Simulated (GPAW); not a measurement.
# Dielectric function and optical constants of CaRu2N2, part 2 of 2

Aim: the dielectric function of CaRu2N2, and the optical constants that follow from it.

GPAW 26.7.0; DFT, revPBE, plane-wave PAW (GPAW data sets), scalar-relativistic, RPA, optical limit.

So far. Step 2 (Ground state): There are states at the Fermi level within the smearing, so the occupations stay smeared and the carriers get a Drude term.

### Step 4. Dielectric function, RPA (continued)

Values under 1 per cm are given as 1; sum at mesh points, not converged in k. Table of absorption coefficient by photon energy:

| photon energy (eV) | E ∥ x (1/cm) | E ∥ y (1/cm) | E ∥ z (1/cm) |
| --- | --- | --- | --- |
| 1.01 | 4.9e5 | 4.7e5 | 4.9e5 |
| 1.99 | 6.1e5 | 6.1e5 | 3.7e5 |
| 3.02 | 8.3e5 | 8.2e5 | 2.9e5 |
| 3.98 | 1.0e6 | 1.0e6 | 4.8e5 |
| 4.98 | 9.7e5 | 9.9e5 | 5.3e5 |
| 6.02 | 9.1e5 | 9.5e5 | 8.3e5 |
| 6.99 | 1.2e6 | 1.2e6 | 1.0e6 |
| 8.03 | 1.3e6 | 1.2e6 | 1.0e6 |
| 9.02 | 1.1e6 | 1.1e6 | 1.4e6 |
| 10.03 | 1.2e6 | 1.3e6 | 1.2e6 |
| 11.03 | 1.2e6 | 1.2e6 | 1.7e6 |
| 12.02 | 1.5e6 | 1.5e6 | 1.5e6 |
| 13.00 | 1.3e6 | 1.4e6 | 1.5e6 |
| 14.04 | 1.2e6 | 1.2e6 | 1.1e6 |
| 14.96 | 1.2e6 | 1.2e6 | 7.2e5 |
| 16.03 | 1.2e6 | 1.1e6 | 9.2e5 |
| 16.96 | 1.1e6 | 1.1e6 | 1.3e6 |
| 18.05 | 1.1e6 | 1.1e6 | 1.0e6 |

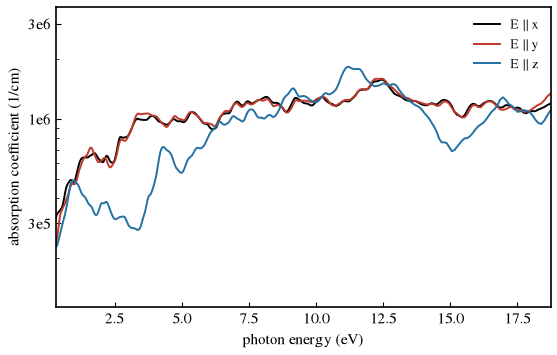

Absorption coefficient, plotted against photon energy.

The reflectivity at normal incidence has structure finer than the step of the table below, so its rows give means over 1 eV, whole bins alone (the curve runs from 0.305 to 18.7 eV). Peaks (eV: height): E ∥ x 3.3: 53.9, 7.1: 35.8, 12.6: 33.5; E ∥ y 3.4: 55.4, 12.6: 33.8; E ∥ z 4.2: 32.6, 9.2: 30.8, 11.7: 40.1.

Sum at mesh points, not converged in k. Table of reflectivity at normal incidence by photon energy; means over each step:

| photon energy (eV) | E ∥ x (%) | E ∥ y (%) | E ∥ z (%) |
| --- | --- | --- | --- |
| 1 | 69.5 | 67.4 | 67.0 |
| 2 | 55.0 | 54.8 | 35.3 |
| 3 | 50.7 | 50.3 | 20.4 |
| 4 | 49.1 | 50.4 | 27.6 |
| 5 | 41.1 | 41.9 | 23.6 |
| 6 | 32.9 | 33.5 | 26.2 |
| 7 | 33.2 | 33.5 | 26.5 |
| 8 | 33.8 | 33.1 | 24.1 |
| 9 | 28.4 | 27.1 | 27.2 |
| 10 | 26.0 | 26.7 | 24.2 |
| 11 | 22.2 | 22.4 | 30.5 |
| 12 | 27.1 | 27.4 | 34.6 |
| 13 | 28.0 | 29.3 | 31.8 |
| 14 | 19.8 | 20.7 | 22.3 |
| 15 | 16.9 | 16.8 | 8.32 |
| 16 | 13.7 | 13.4 | 7.08 |
| 17 | 13.2 | 12.7 | 10.8 |
| 18 | 10.1 | 9.96 | 8.05 |

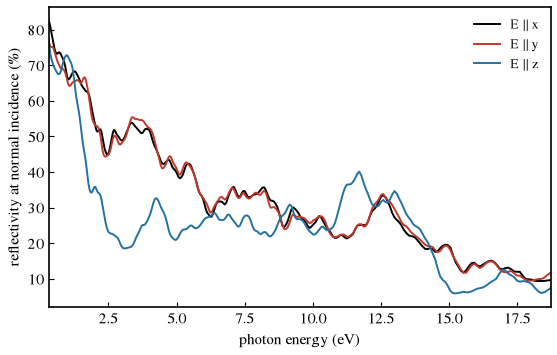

Reflectivity at normal incidence, plotted against photon energy.

The loss function −Im 1/ε at q → 0 has structure finer than the step of the table below, so its rows give means over 1 eV, whole bins alone (the curve runs from 0.305 to 18.7 eV). Peaks (eV: height): E ∥ x 15.1: 0.978, 17.7: 0.933; E ∥ y 15.2: 0.960, 16.7: 0.918; E ∥ z 14.6: 1.32, 17.4: 0.775.

Sum at mesh points, not converged in k. Table of loss function −Im 1/ε at q → 0 by energy loss; means over each step:

| energy loss (eV) | E ∥ x | E ∥ y | E ∥ z |
| --- | --- | --- | --- |
| 1 | 0.0218 | 0.0221 | 0.0398 |
| 2 | 0.0599 | 0.0600 | 0.160 |
| 3 | 0.0699 | 0.0662 | 0.160 |
| 4 | 0.109 | 0.106 | 0.108 |
| 5 | 0.158 | 0.153 | 0.162 |
| 6 | 0.226 | 0.222 | 0.154 |
| 7 | 0.216 | 0.221 | 0.194 |
| 8 | 0.264 | 0.273 | 0.238 |
| 9 | 0.346 | 0.348 | 0.232 |
| 10 | 0.396 | 0.381 | 0.299 |
| 11 | 0.437 | 0.433 | 0.260 |
| 12 | 0.402 | 0.393 | 0.392 |
| 13 | 0.604 | 0.584 | 0.581 |
| 14 | 0.760 | 0.776 | 1.03 |
| 15 | 0.857 | 0.878 | 0.989 |
| 16 | 0.797 | 0.804 | 0.619 |
| 17 | 0.888 | 0.884 | 0.669 |
| 18 | 0.849 | 0.788 | 0.724 |

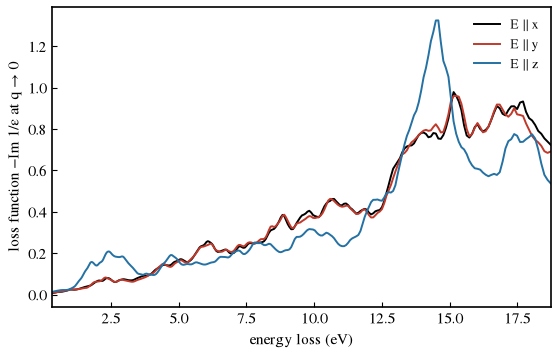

Loss function −Im 1/ε at q → 0 against energy loss.

Sum at mesh points, not converged in k. The Im ε, E ∥ x by photon energy; read off at these points:

| photon energy (eV) | without local fields | with local fields |
| --- | --- | --- |
| 2.0 | 14.6 | 14.4 |
| 2.7 | 16.0 | 16.0 |
| 4.0 | 7.92 | 7.79 |
| 6.0 | 4.17 | 3.89 |
| 8.0 | 3.99 | 3.69 |
| 10.0 | 2.71 | 2.59 |
| 12.0 | 2.40 | 2.45 |
| 14.0 | 1.31 | 1.27 |
| 16.0 | 1.28 | 1.19 |
| 18.0 | 1.18 | 1.03 |

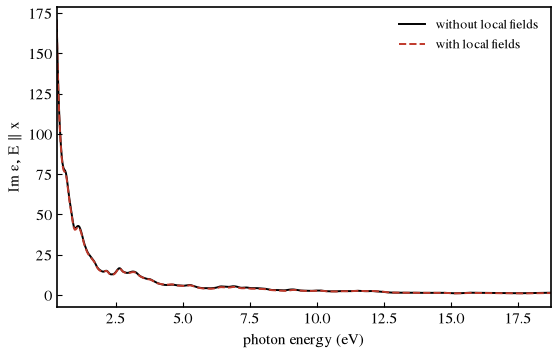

Im ε, E ∥ x against photon energy.

Optical constants at common wavelengths, from n + ik = √ε:

| wavelength (nm) | n x | k x | R (%) x | 1/α x | n y | k y | R (%) y | 1/α y |
| --- | --- | --- | --- | --- | --- | --- | --- | --- |
| 1550 | 4.72 | 5.948 | 72.3 | 21 nm | 5.20 | 5.343 | 69.0 | 23 nm |
| 800 | 2.90 | 4.119 | 63.9 | 15 nm | 3.19 | 4.440 | 65.8 | 14 nm |
| 633 | 2.36 | 3.118 | 55.1 | 16 nm | 2.51 | 3.067 | 53.8 | 16 nm |
| 405 | 2.53 | 2.740 | 49.3 | 12 nm | 2.71 | 2.726 | 48.8 | 12 nm |
| 308 | 1.52 | 2.478 | 51.3 | 9.9 nm | 1.53 | 2.526 | 52.2 | 9.7 nm |
| 248 | 1.46 | 1.909 | 39.8 | 10 nm | 1.45 | 1.954 | 40.9 | 10 nm |
| 193 | 1.56 | 1.550 | 30.3 | 9.9 nm | 1.51 | 1.560 | 30.8 | 9.8 nm |

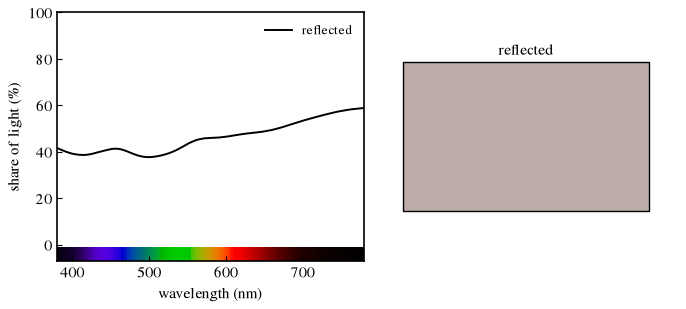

Light reflected across the visible range, with the colour that it makes of daylight (sRGB).

A polished face would reflect 43 % of daylight and look faintly red (CIE x = 0.330, y = 0.334 under D65).

### Step 5. What came out

What this shows: At this level (revPBE, RPA) CaRu2N2 is a metal. The mesh is too coarse to trust the carriers' weight, the reflectivity or the colour to better than tens of per cent. A polished face would reflect 43 % of daylight and look faintly red (CIE x = 0.330, y = 0.334 under D65). The carriers' damping of 0.1 eV is typed, not computed; it shapes the response at the lowest energies. The curves end at 19 eV, about where the summed bands run out. In this version of GPAW the matrix elements of the optical limit are incomplete, which can lower ε − 1 by up to a tenth where first-row anions or d states rule, and shift it by more in d metals. GPAW's carrier term has the form −ωp²/(ω + i·rate)², which damps like twice the rate and fails at low energy, so the curves leave the lowest energies out. The sum runs over mesh points 0.19 Å⁻¹ apart with no interpolation, so peaks are partly noise of the mesh, and the Drude plasma energy, a sum over the Fermi surface, isn't converged.

What the underlying runs cost (GPAW, revPBE, CaRu2N2, 5 atoms, cutoff 450 eV), all on 1 thread of Intel Xeon Platinum 8259CL at 2.50GHz (Skylake/Cascade Lake), shared host:

| run | k-mesh | local-field cutoff | wall time |
| --- | --- | --- | --- |
| SCF | 8×8×3 | – | 96 s |
| states at fixed density | 12×12×6 | – | 6.8 min |
| dielectric function | 12×12×6 | 80 eV | 2.3 min |

Each time is that of one step. Some steps read the files of earlier runs, which need not all be listed here.

[Hosts, paths, dates, database ids (printed as entryN), source tags and the programs' standing remarks are cut or masked in the printed files.]
